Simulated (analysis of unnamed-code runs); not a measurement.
# Ge_Al in Al₂O₃: formation energy and charge states

Ge on an Al site (Ge_Al) in Al₂O₃ (R3̄c), in a supercell of 80 atoms, by PBEsol in SIESTA. Formation energies are given with chemical potentials of the pure elements. For Al that is the Al-rich limit. Other conditions shift all charge states alike, by an amount that depends on the compounds of Ge too. Each straight piece belongs to one charge state, whose charge is the slope; dots mark the transition levels.

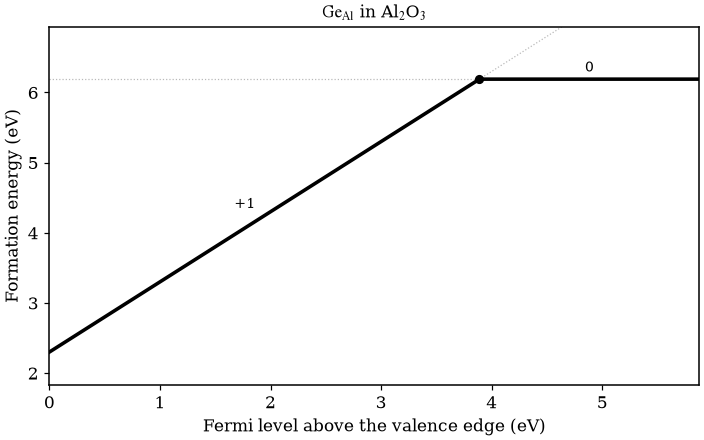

**Which charge state is the lowest with the Fermi level 2.4 eV above the valence edge, and what does the defect cost there?** +1, at 4.70 eV.

**Where is the level ε(+1/0)?** 3.89 eV above the valence edge, which is 1.99 eV below the conduction edge.

**Does it act as a donor or an acceptor when the Fermi level is in the middle of the gap?** As a donor: it is positively charged.

Charge states from +1 to 0 were run. Charged states carry corrections for the periodic images and the potential's zero, of up to 0.24 eV. The gap of 5.88 eV is that of PBEsol, which is as a rule too small; with a hybrid functional levels can move by an eV or more too. Ge is taken from the pure element. If one of its compounds is more stable under these conditions, the defect costs more, by the same amount in every charge state.

Unless a measurement is named, the values are calculated.

Measured cost of this study's runs, whether or not they are used above, all on 1 thread of Arm Neoverse V2, shared host:

| program | run | level | formula | atoms | charge | k-mesh | cutoff | basis | runs | wall time |
| --- | --- | --- | --- | --- | --- | --- | --- | --- | --- | --- |
| Quantum ESPRESSO's pw.x | SCF | PBEsol | Al2O3 | 10 | 0 | 8×8×8 | 1142.9 eV | – | 1 | 4.5 min |
| Quantum ESPRESSO's pw.x and pp.x | SCF and post-processing | PBEsol | Al2O3 | 80 | 0 | – | 1142.9 eV | – | 1 | 13 min |
| Quantum ESPRESSO's pw.x and pp.x | SCF and post-processing | PBEsol | Al31GeO48 | 80 | +1 | – | 1142.9 eV | – | 1 | 14 min |
| Quantum ESPRESSO's pw.x and pp.x | SCF and post-processing | PBEsol, spin-polarised | Al31GeO48 | 80 | 0 | – | 1142.9 eV | – | 1 | 27 min |
